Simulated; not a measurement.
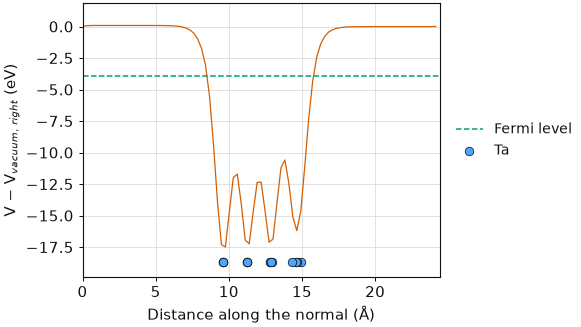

Plane-averaged electrostatic potential energy of an electron across the slab; circles at the bottom mark the heights of the atoms.

This input was run:

```
crystal:
  lattice:
    - [6.5698933884, 0.0, 0.0]
    - [0.0, 6.5698933884, 0.0]
    - [0.0, 0.0, 24.4109200413]
  atoms:
    - { symbol: Ta, position: [0.25, 0.75, 0.3277221828] }
    - { symbol: Ta, position: [0.25, 0.25, 0.3277221828] }
    - { symbol: Ta, position: [0.75, 0.75, 0.3277221828] }
    - { symbol: Ta, position: [0.75, 0.25, 0.3277221828] }
    - { symbol: Ta, position: [0.5, 0.5, 0.3950065516] }
    - { symbol: Ta, position: [0.5, 0.0, 0.3950065516] }
    - { symbol: Ta, position: [0.0, 0.5, 0.3950065516] }
    - { symbol: Ta, position: [0.0, 0.0, 0.3950065516] }
    - { symbol: Ta, position: [0.7446476539, 0.2485396273, 0.4580621898] }
    - { symbol: Ta, position: [0.7547941661, 0.755591385, 0.4585821011] }
    - { symbol: Ta, position: [0.250117555, 0.2442213897, 0.4647265956] }
    - { symbol: Ta, position: [0.249622052, 0.7492582536, 0.462082627] }
    - { symbol: Ta, position: [-0.027556663, -0.021104703, 0.5455664723] }
    - { symbol: Ta, position: [-0.004652564, 0.514238234, 0.5352256138] }
    - { symbol: Ta, position: [0.5276139891, -0.0107771446, 0.5304827035] }
    - { symbol: Ta, position: [0.5268154672, 0.5125698154, 0.5196309026] }
basis:
  ecutwfc: 420
kpoints:
  mp_grid: { grid: [3, 3, 1] }
hamiltonian:
  xc: pbe
  dispersion: d3bj
scf:
  occupations: { method: gaussian, width: 0.1 }
output:
  forces: true
  eigenvalues: true
  write_density: true
  volumetric_format: npy
efield:
  axis: 3
  dipole_correction: true
  ramp_width: 0.04
```

Run as:
```bash
dft run input.yaml --threads 4 --pin off --max-ram 10240MiB --backend cpu --events-out ev --progress --plain --runs-dir out
```

> Read off the work function of each face.

The work function is 3.91 eV at the right face and 4.00 eV at the left.

> How thick are slab and vacuum?

The outermost atoms are 5.3 Å apart, which leaves 19.1 Å of vacuum in a cell 24.4 Å high.

> Do the two faces differ, and what does that say about the slab's dipole?

The vacuum levels differ by 0.09 eV, so the slab carries a dipole along its normal.

The atoms aren't at rest in this cell (largest force 2.4 eV/Å), so the relaxed material can differ. Spin-orbit coupling is left out, which matters for Ta.

Cost: the PBE+D3(BJ) single point behind this (16 atoms in its input) took 30 s of wall time on 4 threads of Arm Neoverse V1, with a peak memory of 2.4 GiB. The host was shared, so the time is rough. The program was a development build.
